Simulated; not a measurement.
# K2MoO4 (C2/m): K_i (8-fold void), q = 0, part 2 of 2

Aim: the structure, spin and electronic states of K_i (8-fold void) in K2MoO4 (C2/m) with charge 0. The model is a cell of 56 host atoms with 1 K put in.

Plane-wave PAW DFT, PBEsol; relaxation and single points of a defect supercell.

So far: Set-up; Geometry, PBEsol.

## (3) Single point

Level of this step: plane-wave PAW DFT, PBEsol; single point of a neutral defect supercell on the structure relaxed with PBEsol.

The relaxed structure is kept and the sampling changed to a 2×2×2 shifted mesh. This run also reports how far each state near the gap is spread, and the spin density at the nuclei.

The sampling is now a 2×2×2 shifted mesh.

q0_M1.point/input.yaml reads:

```yaml
crystal:
  checkpoint: "../q0_M1.relax.run"
  host: checkpoint
basis:
  ecutwfc: 420
  xc_grid: 2
hamiltonian:
  xc: pbesol
kpoints:
  mp_grid: { grid: [2, 2, 2], shift: [0.5, 0.5, 0.5] }
magnetization:
  spin_polarized: true
  initial_magnetization: 1
  spin_locking: { lock_magnetization: hard }
scf:
  occupations: { method: fermi_dirac, width: 0.01 }
  max_iter: 60
output:
  forces: true
  eigenvalues: true
  charged_corrections:
    epsilon: [2.71, 2.75, 2.72]
    static_epsilon: [[6.43, 0.0, -0.24], [0.0, 13.84, 0.0], [-0.24, 0.0, 5.46]]
    defect_position: [0.878198, 0.621802, 0.878198]
  eigenstates: { localisation: true }
  populations: true
  efg: {}
checkpoint:
  read: "../q0_M1.relax.run"
  write: "../q0_M1.point.run"
  compress: false
  write_wavefunctions: false
  write_every: 100000
```

On the command line:

```sh
> dft run input.yaml --threads 4 --pin off --max-ram 7536MiB --backend cpu --events-out ev --progress --plain --runs-dir out
```

Numbers of over 12 decimals in the logs are rounded to 6 here.

What it wrote:

```text
[...]
crystal.checkpoint: the structure is that of <dir>, a `relax` run, at its step 12: its result, under pbesol at a charge of 0 e; 57 atoms read, 0 with a starting moment; crystal.structure_sha256 for this input is
Mo: output.efg is read without spin–orbit coupling, which moves field gradients at and beside such atoms by some per cent and up to a factor of two; PAW files take it under magnetization.noncollinear and magnetization.spin_orbit
[...]
Crystal: 57 atoms, lattice volume = 1005.578 Å³
Basis set: ecut = 420 eV, 19613 PW (Γ), exchange–correlation on 144×160×192 points (8 copies of the dense FFT grid, shifted against one another)
Bands: 286, of which v1, the nominal top of the filled ones, is band 229 counted from 1 (228 counted from 0)
Symmetry: 1 space group operations
[...]
k-points: 4 of 8 (time reversal used)
[...]
Stability of the state it starts from, as read at its close in the collinear treatment: not read negative (Ritz values of 1 − χ₀K, real part plus size of imaginary part, from 0.99 to 1.0, by its mixing steps under no symmetry); [...]
Starting moments: Σ|m| = 1 μB on 57 of 57 sites; this step starts from the density that it was given
[...]
iter 1 solved again at ethr=1.44e-6 eV; its pass at ethr=3.10e-3 eV (dr2=6.59e-3 eV) is discarded
[...]
SCF iter  13: F=-82935.717542 eV  HF=-82935.717542 eV  |F-HF|=8.73e-11  |Δ(HF+E_count)|=   3.27e-9  Δρ=3.17e-7 (↑3.17e-7 ↓1.58e-7)  dr2=2.36e-9  dr2_m=2.54e-10  M=1.000 μB ∫|m|=1.063 μB  ethr=4.57e-12  ⟨swp⟩=2.0  Hψ=4148  notcnv=0
SCF 1 converged in 13 iterations: F = -82935.717542 eV  dr2 = 2.36e-9
[...]
SCF converged after 13 iterations
[...]
Magnetization: 1.0000 μB (229.0000 up, 228.0000 down)
Absolute magnetization: 1.0696 μB (∫|ρ↑−ρ↓|, with the PAW one-centre terms)
[...]
Per-site moments (μB) at R_I (Å): [(0.000786789, 1.135235), (0.00111172, 1.038540), (0.000975153, 1.092828), [... 54 left out ...]
Free energy (F): -82935.717542 eV
[...]
Internal energy: -82935.715909 eV  (E = F + TS)
E sigma→0 (E₀):  -82935.716725 eV
Entropy (-TS):   -0.001633 eV (-0.029 meV/atom)
Fermi energy:    8.249936 (↑ 8.252630, ↓ 6.048850) eV
[...]
--- Forces (eV/Å), atoms counted from 1 ---
  atom   1  K      0.00415021     0.00506039    -0.00143279
  atom   2  K     -0.00271053    -0.00902319     0.00683502
  [... 4 atoms left out ...]
  atom   7  K      0.00594619    -0.00186923     0.00116605
  [... 4 atoms left out ...]
  atom  12  K      0.00514180     0.00202343     0.00607303
  [... 3 atoms left out ...]
  atom  16  K     -0.01149119     0.01127483    -0.00920646
  [... 17 atoms left out ...]
  atom  34  O     -0.00247599     0.00963150    -0.01490090
  [... 9 atoms left out ...]
  atom  44  O     -0.00278432     0.01422981     0.00039958
  [... 3 atoms left out ...]
  atom  48  O      0.00843917    -0.00328971     0.00305087
  [... 2 atoms left out ...]
  atom  51  O      0.00925783    -0.00316125     0.01297860
  [... 2 atoms left out ...]
  atom  54  O      0.00386407     0.00512416    -0.00948274
  [... 2 atoms left out ...]
  atom  57  K      0.00310565    -0.01166028    -0.00479339
  max |Σ_I F_I| component: 1.12e-5 eV/Å
--- PAW observables at the nuclei: V_zz in 10²¹ V/m², potentials from the cell's mean, atoms counted from 1 ---
  [... 2 lines on atoms farther from the defect left out ...]
  atom   2  K  V_zz =    +1.470931   η = 0.6583   by run symmetry: allowed
            electrostatic potential = -2065.247179 V   contact ρ = 34665.765151 e/Å³   contact ρ_s (e/Å³): all electrons +0.077643, valence +0.076908
  [... 8 lines on atoms farther from the defect left out ...]
  atom   7  K  V_zz =    -2.034981   η = 0.1229   by run symmetry: allowed
[...]
atom  12  K  V_zz =    +1.343215   η = 0.9483   by run symmetry: allowed
[...]
atom  16  K  V_zz =    -0.863866   η = 0.6922   by run symmetry: allowed
[...]
atom  34  O  V_zz =    -1.447817   η = 0.7209   by run symmetry: allowed
[...]
atom  44  O  V_zz =    +1.412961   η = 0.8933   by run symmetry: allowed
[...]
atom  48  O  V_zz =    +1.632881   η = 0.3432   by run symmetry: allowed
[...]
atom  51  O  V_zz =    +1.563822   η = 0.3843   by run symmetry: allowed
[...]
atom  54  O  V_zz =    +1.407590   η = 0.4062   by run symmetry: allowed
[...]
atom  57  K  V_zz =    -3.566202   η = 0.2427   by run symmetry: allowed
[...]
--- Band table (eV; the first three rows and the last of 8) ---
[...]
[... further k-points left out ...]
--- Löwdin populations: 57 sites ---
  site symbol       q [e]    m [muB]
     0      K      8.1932     0.0029
     1      K      8.1788     0.0028
  [... 4 atoms left out ...]
     6      K      8.1911     0.0046
  [... 4 atoms left out ...]
    11      K      8.1939     0.0059
  [... 3 atoms left out ...]
    15      K      8.1804     0.0023
  [... 17 atoms left out ...]
    33      O      6.7020     0.0050
  [... 9 atoms left out ...]
    43      O      6.7792     0.0099
  [... 3 atoms left out ...]
    47      O      6.7630     0.0078
  [... 2 atoms left out ...]
    50      O      6.7597     0.0059
  [... 2 atoms left out ...]
    53      O      6.7771     0.0052
  [... 2 atoms left out ...]
    56      K      8.1665     0.0027
  spilling = 0.006140 (of n_electrons = 457.000000)
```

The job ended after 75 s (4 threads of Intel Xeon 6975P-C (Granite Rapids), shared host; peak memory 5.6 GiB).

Under PBEsol at a 2×2×2 shifted mesh the largest force component on this structure is 0.03 eV/Å.

From eigenstates.tsv, first k-point; energies on the run's zero. The participation number counts the atoms that a state is spread over, of 57; bands count from 0.

```tsv
spin	band	energy (eV)	occupation	participation	largest share on	share
down	222	3.590	1.00	23.3	O36	0.10
down	223	3.607	1.00	24.4	O33	0.09
down	224	3.642	1.00	24.1	O33	0.09
down	225	3.679	1.00	23.4	O34	0.08
down	226	3.702	1.00	21.3	O49	0.09
down	227	3.744	1.00	15.4	O34	0.11
down	228	8.304	0.00	22.8	Mo19	0.09
down	229	8.395	0.00	17.0	Mo18	0.16
down	230	8.416	0.00	18.3	Mo19	0.12
down	231	8.436	0.00	15.7	Mo18	0.14
down	232	8.457	0.00	17.7	Mo22	0.14
up	223	3.599	1.00	24.3	O33	0.09
up	224	3.633	1.00	23.4	O33	0.09
up	225	3.674	1.00	23.5	O34	0.07
up	226	3.696	1.00	22.4	O39	0.09
up	227	3.740	1.00	15.4	O34	0.11
up	228	8.174	1.00	21.7	Mo24	0.10
up	229	8.314	0.00	17.8	Mo24	0.14
up	230	8.341	0.00	14.3	Mo19	0.17
up	231	8.351	0.00	17.3	Mo18	0.14
up	232	8.366	0.00	14.8	Mo18	0.17
up	233	8.381	0.00	16.2	Mo21	0.16
```

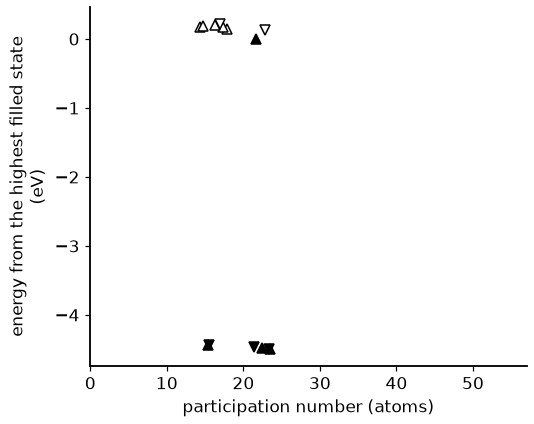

States next to the filling edge at the first k-point: energy against spread. Filled marks are occupied, open marks empty; triangles up and down are the spins.

Under PBEsol at the first k-point of a 2×2×2 shifted mesh, the highest filled state is spin up, spread over 22 of 57 atoms, and the lowest empty one, 0.13 eV above it, is spin down, spread over 23 of 57 atoms.

Valence electrons by atom (Löwdin), nearest atoms first, with the excess over far atoms of the same element, which can also hold differences between inequivalent host sites (the log counts sites from 0):

```tsv
atom	distance from the centre (Å)	electrons	excess
K57	0.69	8.167	-0.025
O54	2.19	6.777	0.061
O44	2.29	6.779	0.063
O48	2.53	6.763	0.047
K12	2.69	8.194	0.003
O51	2.74	6.760	0.043
K7	2.78	8.191	0.000
K2	3.12	8.179	-0.012
```

The largest moments in the atoms' spheres: Mo24 0.07, Mo17 0.07, Mo20 0.05, Mo18 0.05, Mo22 0.05, Mo19 0.04 μB.

Isotropic hyperfine couplings from the contact spin densities (Fermi contact term with core polarisation, no dipolar part), the largest:

```tsv
atom	isotope	distance from the centre (Å)	contact spin density (e/Å³)	A (MHz)
Mo17	95Mo	5.10	-0.241	10.4
Mo24	95Mo	3.83	-0.234	10.1
Mo20	95Mo	3.84	-0.175	7.6
Mo18	95Mo	6.09	-0.163	7.1
Mo22	95Mo	3.83	-0.162	7.0
Mo19	95Mo	3.89	-0.133	5.8
Mo21	95Mo	5.01	-0.124	5.4
K12	39K	2.69	0.109	3.4
Mo23	95Mo	5.86	-0.0781	3.4
K3	39K	5.06	0.104	3.2
```

## (4) Results

* charge: 0
* total moment: 1.00 μB, locked in the input
* energy gained in the first finished relaxation of this state as set up: 3.05 eV, from the start as set up
* largest displacement from the places given at the start: 0.71 Å
* neighbours of K57: O 2.51, O 2.53, O 2.54, O 2.59, K 2.79, K 2.82 Å
* highest filled state at the first k-point: spin up, spread over 22 of 57 atoms
* lowest empty state at the first k-point: 0.13 eV above it, spin down, spread over 23 of 57 atoms

What this shows: At charge 0 the cell relaxes by 3.05 eV from its start (a figure that depends in part on that start) in its first finished relaxation; after the last one (PBEsol) atoms stand up to 0.71 Å from the places given at the start; at the first k-point the highest filled state is spread over 22 of 57 atoms and the lowest empty one lies 0.13 eV above it. The energy fell by 3.054 eV from the randomly displaced start; against the sites as typed, K16 ends farthest off, by 0.71 Å, once the mean shift is taken out. K57 ends 0.69 Å from where it was put, so the defect's name tells the start alone. Atoms in the farther half of the cell moved by 0.11 Å (median): the host may distort by itself, the coarse k-points may move its atoms, or the cell is too small for the defect's strain, so these moves and energies may not be those of an isolated defect. Under PBEsol the spin or a carrier reads as spread out; as far as it is, those hyperfine couplings shrink as the cell grows and aren't those of a centre alone. Keep in mind: PBEsol makes the gap too small and tends to spread out bound carriers.

[Logs are printed without paths, hosts, clocks, repeated set-up lines and the standing remarks that a program may print on its own settings, such as how far it seeks lower states.]

[Hosts, paths, dates, database ids (printed as entryN), source tags and the programs' standing remarks are cut or masked in the printed files.]

[A defect's name tells the site on which it was built; relaxed atoms can leave that site.]

[For some hosts the program warned that the k-mesh of the response run may be too coarse for force constants and the static dielectric constant; such warnings are not shown here.]
